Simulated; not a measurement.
# Molecular dynamics, with input and output: CH$_{9}$BSSi$_{2}$

System: CH$_{9}$BSSi$_{2}$.
Method: UKS r2SCAN-d3bj/6-31G*.

The geometry comes from this level: PBE0-D4/def2-TZVP.

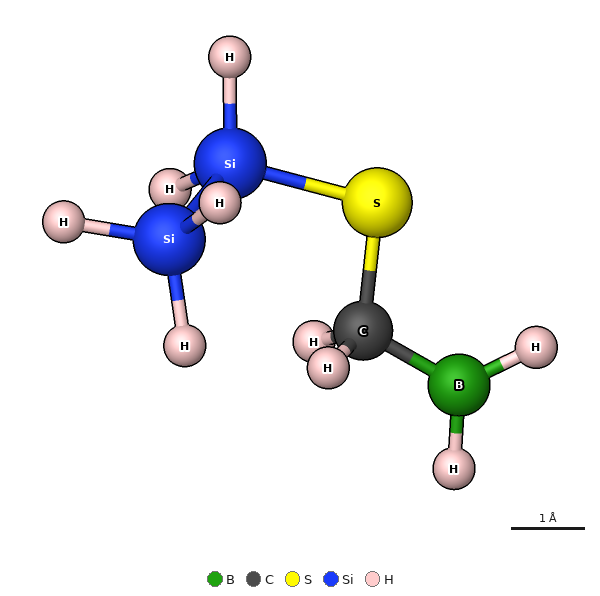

Fig. 1: The starting structure (ball-and-stick view, seen at a tilt).

**Key numbers**

- outcome: finished
- mean temperature over the second half: 210 K
- trajectory: 20 steps, 10 fs
- ensemble: nvt_langevin
- temperature in the input: 500 K
- time step: 0.5 fs
- potential energy (last step): −28444.8738 eV
- mean-field energy (last step): −28444.7649 eV
- dispersion energy (last step): −0.1089 eV
- SCF solution under orbital rotations (last step): stable
- largest force (length of the vector) (last step): 1.725 eV/Å
- dipole moment (last step): 1.74 D
- hardware: 4 threads of Arm Neoverse V1, 23 GiB of memory available, shared host
- wall time: 1.7 min (CPU time 6.6 min)
- peak memory: 0.28 GiB

**Notes**

Warnings of the run: the dispersion correction has no parameters fitted for this combination and takes those fitted for r2SCAN with other terms. So short a trajectory is not equilibrated. The logged temperature at the start can lie below the typed one, since it is counted over all degrees of freedom. The temperature stays far from the 500 K of the thermostat over the second half: the run isn't equilibrated.

**Input file**
```yaml
crystal:
  periodic: [false, false, false]
  atoms:
    - {symbol: B, position_ang: [-1.667749, 2.149589, 1.216117]}
    - {symbol: C, position_ang: [-1.105477, 0.897358, 0.490515]}
    - {symbol: S, position_ang: [-0.281077, -0.302059, 1.579327]}
    - {symbol: Si, position_ang: [0.330158, -1.754128, 0.141091]}
    - {symbol: Si, position_ang: [1.925713, -0.870811, -1.328515]}
    - {symbol: H, position_ang: [-1.499134, 2.348229, 2.381951]}
    - {symbol: H, position_ang: [-2.278041, 2.944339, 0.561164]}
    - {symbol: H, position_ang: [-0.410558, 1.268601, -0.277091]}
    - {symbol: H, position_ang: [-1.915002, 0.415896, -0.072882]}
    - {symbol: H, position_ang: [-0.848945, -2.248025, -0.627586]}
    - {symbol: H, position_ang: [0.909856, -2.880648, 0.919083]}
    - {symbol: H, position_ang: [1.416583, 0.389105, -1.938619]}
    - {symbol: H, position_ang: [3.176813, -0.561581, -0.587159]}
    - {symbol: H, position_ang: [2.234060, -1.825063, -2.428791]}
basis:
  gaussian: {orbitals: "6-31G*"}
magnetization: {spin_polarized: true, initial_magnetization: 0}
hamiltonian: {xc: {name: r2SCAN}, dispersion: d3bj}
md: {timestep: 0.5 fs, n_steps: 20, ensemble: nvt_langevin, temperature: 500, initial_velocities: maxwell_boltzmann, friction: 0.01, seed: 213}
```

Launch command:
```bash
dft run in.yaml --threads 4 --pin off --events-out ev --progress --plain --max-ram 10444MiB
```

**Log**
```
Warning: the engine holds no damping parameters fitted to this dispersion correction and functional, so the run takes those fitted to r2scan beside the three-body term, which d3bj leaves out (hamiltonian.dispersion, under Limitations)
Functional definition: r2SCAN
  name "r2SCAN"
  cite "Furness, Kaplan, Ning, Perdew & Sun, J. Phys. Chem. Lett. 11, 8208 (2020) doi:10.1021/acs.jpclett.0c02405"
  cite "Furness, Kaplan, Ning, Perdew & Sun, J. Phys. Chem. Lett. 11, 9248 (2020) doi:10.1021/acs.jpclett.0c03077"
  parent r2scan
  parameter k0 = 0.174
  parameter k1 = 0.065
  parameter a1 = 4.9479
  exchange = r2scan_x(k0 = k0, k1 = k1, a1 = a1)
  correlation = r2scan_c
1334 factors; their error is unknown
mean field evaluation 1: about -28442.2235 eV, gradient 2.5e1 eV
mean field evaluation 2: about -28440.1821 eV, gradient 3.1e1 eV
mean field evaluation 4: about -28445.4364 eV, gradient 9.7e-1 eV
mean field evaluation 8: about -28445.3215 eV, gradient 2.0e-1 eV
mean field evaluation 16: about -28445.3217 eV, gradient 5.1e-5 eV
mean field -28445.32169564 eV, -1045.3462913834 hartree, gradient 5.1e-5 eV, S^2 0.000000; 0 other end points of the search recorded, 0 dependent functions left out
the calculation of the forces begins
reference -28445.32170955 eV, -1045.3462918943 hartree; 32, 32 occupied and 73, 73 virtual orbitals, 1334 factors
md step     0: t =     0.00 fs  T =   464.3 K  F+E_penalty+E_count = -28445.43210972 eV  E_kin = 0.840190 eV  (30 SCF iters)
these checks for a lower state are left out or cut short: starts, cluster_reference, orbital_swaps, neighbouring_geometries, increment
1334 factors; their error is unknown
mean field -28445.31609807 eV, -1045.3460856762 hartree, gradient 2.2e-5 eV, S^2 0.000000; 0 other end points of the search recorded, 0 dependent functions left out
[... from here on the field's lines of each further geometry are left out, up to the last ...]
md step     1: t =     0.50 fs  T =   453.3 K  F+E_penalty+E_count = -28445.42638696 eV  E_kin = 0.820393 eV  (32 SCF iters)
md step     2: t =     1.00 fs  T =   456.2 K  F+E_penalty+E_count = -28445.40500992 eV  E_kin = 0.825638 eV  (32 SCF iters)
md step     3: t =     1.50 fs  T =   454.6 K  F+E_penalty+E_count = -28445.36938500 eV  E_kin = 0.822740 eV  (32 SCF iters)
md step     4: t =     2.00 fs  T =   395.0 K  F+E_penalty+E_count = -28445.32294765 eV  E_kin = 0.714825 eV  (33 SCF iters)
md step     5: t =     2.50 fs  T =   353.5 K  F+E_penalty+E_count = -28445.27055721 eV  E_kin = 0.639761 eV  (33 SCF iters)
md step     6: t =     3.00 fs  T =   304.3 K  F+E_penalty+E_count = -28445.21493140 eV  E_kin = 0.550761 eV  (33 SCF iters)
md step     7: t =     3.50 fs  T =   292.6 K  F+E_penalty+E_count = -28445.15882660 eV  E_kin = 0.529488 eV  (33 SCF iters)
md step     8: t =     4.00 fs  T =   260.2 K  F+E_penalty+E_count = -28445.10457452 eV  E_kin = 0.470838 eV  (33 SCF iters)
md step     9: t =     4.50 fs  T =   235.3 K  F+E_penalty+E_count = -28445.05500837 eV  E_kin = 0.425855 eV  (33 SCF iters)
md step    10: t =     5.00 fs  T =   231.3 K  F+E_penalty+E_count = -28445.01021589 eV  E_kin = 0.418481 eV  (33 SCF iters)
md step    11: t =     5.50 fs  T =   201.8 K  F+E_penalty+E_count = -28444.97378520 eV  E_kin = 0.365145 eV  (34 SCF iters)
md step    12: t =     6.00 fs  T =   189.4 K  F+E_penalty+E_count = -28444.94921707 eV  E_kin = 0.342659 eV  (34 SCF iters)
md step    13: t =     6.50 fs  T =   197.2 K  F+E_penalty+E_count = -28444.93135071 eV  E_kin = 0.356830 eV  (33 SCF iters)
md step    14: t =     7.00 fs  T =   199.6 K  F+E_penalty+E_count = -28444.91660257 eV  E_kin = 0.361235 eV  (33 SCF iters)
md step    15: t =     7.50 fs  T =   214.0 K  F+E_penalty+E_count = -28444.90563126 eV  E_kin = 0.387286 eV  (34 SCF iters)
md step    16: t =     8.00 fs  T =   213.9 K  F+E_penalty+E_count = -28444.89815208 eV  E_kin = 0.386995 eV  (34 SCF iters)
md step    17: t =     8.50 fs  T =   213.6 K  F+E_penalty+E_count = -28444.89192907 eV  E_kin = 0.386622 eV  (33 SCF iters)
md step    18: t =     9.00 fs  T =   219.8 K  F+E_penalty+E_count = -28444.88453994 eV  E_kin = 0.397835 eV  (33 SCF iters)
md step    19: t =     9.50 fs  T =   218.1 K  F+E_penalty+E_count = -28444.87770149 eV  E_kin = 0.394623 eV  (34 SCF iters)
the calculation of the forces begins
reference -28444.76493227 eV, -1045.3258307066 hartree; 32, 32 occupied and 73, 73 virtual orbitals, 1334 factors
1334 factors; their error is unknown
mean field evaluation 192: about -28444.7649 eV, gradient 1.4e-4 eV
mean field -28444.76491839 eV, -1045.3258301967 hartree, gradient 2.6e-5 eV, S^2 0.000000; 1 other end points of the search recorded, 0 dependent functions left out
the calculation of the forces begins
reference -28444.76493227 eV, -1045.3258307066 hartree; 32, 32 occupied and 73, 73 virtual orbitals, 1334 factors
md step    20: t =    10.00 fs  T =   210.3 K  F+E_penalty+E_count = -28444.87379140 eV  E_kin = 0.380511 eV  (33 SCF iters)
```

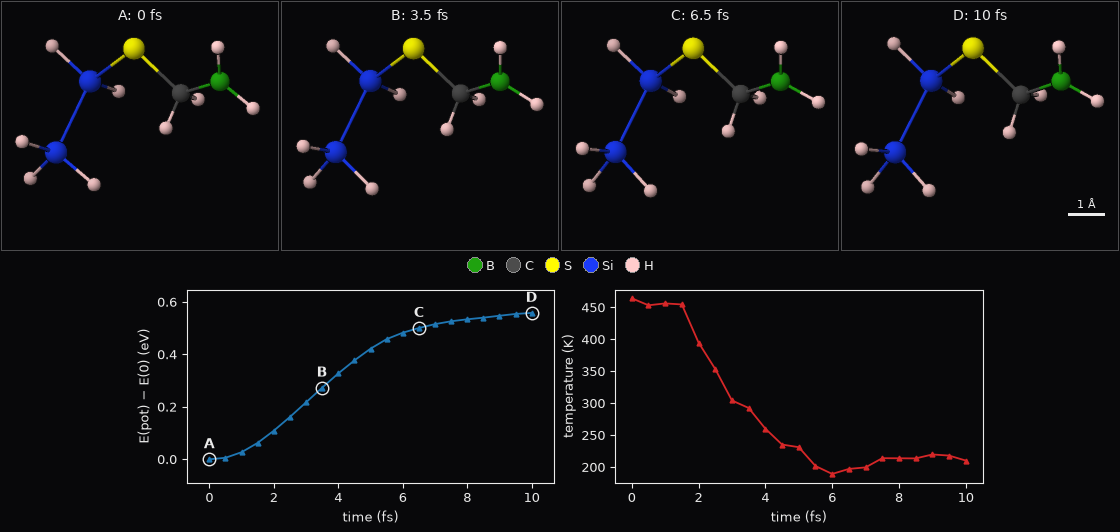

Fig. 2: Frames of the molecular dynamics (ball-and-stick, seen at a tilt) above the curves, on which the letters mark them. The trajectory kept here has 21 frames over 10 fs. The temperature starts at 464 K, ranges from 189 to 464 K and averages 210 K over the second half. The potential energy ends 0.558 eV above its first value. After an unweighted best fit of the last frame on the first, the root-mean-square displacement is 0.16 Å, and H12 has moved furthest (0.28 Å).

```
Total energy: -28444.87380527 eV, -1045.3298317158 hartree
Atom 0 at    -1.714969     2.175844     1.207216 Å, force     0.685863    -0.880600     0.234848 eV/Å
Atom 1 at    -1.129273     0.885576     0.433001 Å, force    -0.760630     0.880947     0.530137 eV/Å
Atom 2 at    -0.272084    -0.322537     1.582845 Å, force    -0.411355     1.303604     0.007779 eV/Å
Atom 3 at     0.313331    -1.734926     0.179315 Å, force     1.368266    -0.451474    -0.441325 eV/Å
Atom 4 at     1.931443    -0.900014    -1.334374 Å, force     1.539167     0.400221    -0.669062 eV/Å
Atom 5 at    -1.538306     2.398485     2.368063 Å, force     0.303303    -0.369238     0.157965 eV/Å
Atom 6 at    -2.426350     2.988010     0.747754 Å, force    -0.313802     0.199961    -0.918131 eV/Å
Atom 7 at    -0.598751     1.156242    -0.505446 Å, force     0.321309    -0.095216     0.578939 eV/Å
Atom 8 at    -2.020134     0.378754     0.041391 Å, force    -0.248608    -0.155130    -0.001385 eV/Å
Atom 9 at    -0.755451    -2.148697    -0.721755 Å, force    -0.668253    -0.400976    -0.163953 eV/Å
Atom 10 at     0.906588    -2.814003     1.033433 Å, force    -0.168972    -0.068863    -0.299770 eV/Å
Atom 11 at     1.477126     0.234761    -2.171228 Å, force    -0.524465     0.517973     0.315914 eV/Å
Atom 12 at     3.268349    -0.390230    -0.750512 Å, force    -0.834122    -0.323149     0.025453 eV/Å
Atom 13 at     2.416846    -1.643804    -2.569921 Å, force    -0.287700    -0.558059     0.642591 eV/Å
Dipole moment:    -0.329493     0.011093    -0.151267 e Å
```

**Trajectory as extended XYZ (Å, eV, eV/Å), 7 of the 21 frames kept, from step=0 to step=20**
```
14
Properties=species:S:1:pos:R:3:forces:R:3 step=0 time_fs=0.0 energy=-28445.43211 temperature=464.3
B    -1.6677    2.1496    1.2161   -0.0544   0.1061   0.0959
C    -1.1055    0.8974    0.4905   -0.0813   0.1173  -0.1554
S    -0.2811   -0.3021    1.5793    0.1181  -0.1442   0.4303
Si    0.3302   -1.7541    0.1411    0.1118  -0.0454  -0.1196
Si    1.9257   -0.8708   -1.3285   -0.0518  -0.0559   0.0368
H    -1.4991    2.3482    2.3820    0.0076   0.0161   0.0594
H    -2.2780    2.9443    0.5612   -0.0322   0.0430  -0.0477
H    -0.4106    1.2686   -0.2771    0.0627   0.0631  -0.1158
H    -1.9150    0.4159   -0.0729   -0.1094  -0.0441  -0.1010
H    -0.8489   -2.2480   -0.6276   -0.0603  -0.0438  -0.0334
H     0.9099   -2.8806    0.9191    0.0116  -0.0535   0.0214
H     1.4166    0.3891   -1.9386    0.0018   0.0470  -0.0323
H     3.1768   -0.5616   -0.5872    0.0498   0.0188   0.0111
H     2.2341   -1.8251   -2.4288    0.0260  -0.0244  -0.0499
14
Properties=species:S:1:pos:R:3:forces:R:3 step=3 time_fs=1.5 energy=-28445.36939 temperature=454.6
B    -1.6732    2.1533    1.2119   -0.1824   0.4093   0.2570
C    -1.1093    0.8940    0.4859   -0.6938   0.0211  -0.3445
S    -0.2791   -0.3065    1.5784   -0.0123   0.0913   0.3950
Si    0.3295   -1.7514    0.1490   -0.2678  -0.0880  -0.6887
Si    1.9279   -0.8745   -1.3267   -0.3523   0.2354  -0.4258
H    -1.5217    2.3865    2.3784    0.1390  -0.2368   0.0235
H    -2.3120    2.9938    0.6278    0.1243  -0.2781  -0.2574
H    -0.4523    1.2278   -0.3215    0.3460   0.2031  -0.1284
H    -1.9377    0.4141   -0.0827    0.1343   0.0623   0.3053
H    -0.8617   -2.2365   -0.6716    0.3659   0.0854   0.3215
H     0.9140   -2.8549    0.9344    0.0504  -0.2504   0.0944
H     1.4413    0.3782   -1.9984   -0.0602  -0.0859   0.1768
H     3.1724   -0.5240   -0.6395    0.3991   0.0721   0.3092
H     2.2608   -1.7806   -2.4532    0.0097  -0.2407  -0.0379
14
Properties=species:S:1:pos:R:3:forces:R:3 step=7 time_fs=3.5 energy=-28445.15883 temperature=292.6
B    -1.6799    2.1583    1.2078   -0.3914   0.8526   0.4437
C    -1.1125    0.8886    0.4781   -0.9197   0.2960  -0.2604
S    -0.2766   -0.3112    1.5754   -0.1403   0.3656   0.4000
Si    0.3273   -1.7475    0.1585   -0.4984  -0.1127  -1.2442
Si    1.9267   -0.8806   -1.3243   -0.3256   0.6330  -0.9705
H    -1.5470    2.4280    2.3812    0.2797  -0.5397  -0.1550
H    -2.3571    3.0494    0.6993    0.4051  -0.7628  -0.4159
H    -0.5029    1.1815   -0.3763    0.6151   0.3266  -0.0656
H    -1.9497    0.4175   -0.0790   -0.0739  -0.0965   0.4289
H    -0.8657   -2.2267   -0.7115    0.6398   0.1611   0.5971
H     0.9192   -2.8254    0.9484    0.1176  -0.4857   0.2067
H     1.4623    0.3669   -2.0672   -0.1222  -0.2938   0.4622
H     3.1825   -0.4727   -0.7045    0.4765   0.0676   0.4878
H     2.2989   -1.7267   -2.4887   -0.0624  -0.4114   0.0852
14
Properties=species:S:1:pos:R:3:forces:R:3 step=10 time_fs=5.0 energy=-28445.01022 temperature=231.3
B    -1.6858    2.1622    1.2056   -0.4837   0.9622   0.5497
C    -1.1156    0.8868    0.4698   -0.8289   0.5351  -0.3060
S    -0.2756   -0.3139    1.5755   -0.2259   0.5974   0.3384
Si    0.3247   -1.7440    0.1653   -0.4782  -0.1090  -1.4872
Si    1.9256   -0.8862   -1.3238    0.0648   0.9214  -1.1589
H    -1.5629    2.4416    2.3847    0.3586  -0.6659  -0.2546
H    -2.3877    3.0702    0.7371    0.5322  -0.9446  -0.5209
H    -0.5322    1.1657   -0.4184    0.5610   0.2507   0.2251
H    -1.9619    0.4153   -0.0652   -0.1928  -0.1736   0.4194
H    -0.8572   -2.2127   -0.7315    0.6511   0.1436   0.6754
H     0.9192   -2.8083    0.9594    0.1526  -0.6085   0.2562
H     1.4743    0.3544   -2.1101   -0.1678  -0.3693   0.6356
H     3.2037   -0.4430   -0.7346    0.1764  -0.0364   0.4193
H     2.3245   -1.6899   -2.5164   -0.1195  -0.5032   0.2085
14
Properties=species:S:1:pos:R:3:forces:R:3 step=13 time_fs=6.5 energy=-28444.93135 temperature=197.2
B    -1.6935    2.1667    1.2042   -0.3961   0.7789   0.5388
C    -1.1201    0.8865    0.4613   -0.8311   0.6488  -0.2850
S    -0.2752   -0.3169    1.5772   -0.2991   0.8327   0.2397
Si    0.3211   -1.7400    0.1700   -0.1341  -0.2379  -1.4029
Si    1.9269   -0.8905   -1.3253    0.5789   0.9109  -1.2745
H    -1.5704    2.4470    2.3824    0.3992  -0.6948  -0.2284
H    -2.4070    3.0695    0.7557    0.4898  -0.8833  -0.6284
H    -0.5606    1.1588   -0.4538    0.4961   0.1472   0.4643
H    -1.9795    0.4061   -0.0435   -0.1899  -0.1564   0.4024
H    -0.8328   -2.1955   -0.7406    0.4400   0.0529   0.5923
H     0.9149   -2.8032    0.9800    0.0869  -0.5127   0.1400
H     1.4831    0.3278   -2.1415   -0.2496  -0.2425   0.6816
H     3.2275   -0.4216   -0.7490   -0.1829  -0.1523   0.2977
H     2.3528   -1.6626   -2.5496   -0.2083  -0.4913   0.4626
14
Properties=species:S:1:pos:R:3:forces:R:3 step=17 time_fs=8.5 energy=-28444.89193 temperature=213.6
B    -1.7070    2.1722    1.2061    0.1700  -0.0460   0.4118
C    -1.1254    0.8853    0.4458   -0.8016   0.8619   0.1166
S    -0.2739   -0.3202    1.5798   -0.3715   1.1209   0.0922
Si    0.3165   -1.7361    0.1753    0.6651  -0.4284  -0.9066
Si    1.9286   -0.8970   -1.3298    1.2854   0.7374  -1.1230
H    -1.5566    2.4320    2.3759    0.3666  -0.5792  -0.0599
H    -2.4199    3.0326    0.7627    0.0909  -0.3583  -0.8123
H    -0.5911    1.1573   -0.4905    0.4243   0.0050   0.6078
H    -2.0022    0.3928    0.0006   -0.2713  -0.1948   0.1992
H    -0.7869   -2.1719   -0.7333   -0.1302  -0.1768   0.2283
H     0.9096   -2.8067    1.0139   -0.0645  -0.2432  -0.1266
H     1.4810    0.2775   -2.1697   -0.3652   0.0844   0.5893
H     3.2605   -0.4013   -0.7502   -0.7026  -0.3013   0.0822
H     2.3910   -1.6464   -2.5761   -0.2955  -0.4814   0.7010
14
Properties=species:S:1:pos:R:3:forces:R:3 step=20 time_fs=10.0 energy=-28444.87379 temperature=210.3
B    -1.7150    2.1758    1.2072    0.6859  -0.8806   0.2348
C    -1.1293    0.8856    0.4330   -0.7606   0.8809   0.5301
S    -0.2721   -0.3225    1.5828   -0.4114   1.3036   0.0078
Si    0.3133   -1.7349    0.1793    1.3683  -0.4515  -0.4413
Si    1.9314   -0.9000   -1.3344    1.5392   0.4002  -0.6691
H    -1.5383    2.3985    2.3681    0.3033  -0.3692   0.1580
H    -2.4263    2.9880    0.7478   -0.3138   0.2000  -0.9181
H    -0.5988    1.1562   -0.5054    0.3213  -0.0952   0.5789
H    -2.0201    0.3788    0.0414   -0.2486  -0.1551  -0.0014
H    -0.7555   -2.1487   -0.7218   -0.6683  -0.4010  -0.1640
H     0.9066   -2.8140    1.0334   -0.1690  -0.0689  -0.2998
H     1.4771    0.2348   -2.1712   -0.5245   0.5180   0.3159
H     3.2683   -0.3902   -0.7505   -0.8341  -0.3231   0.0255
H     2.4168   -1.6438   -2.5699   -0.2877  -0.5581   0.6426
```
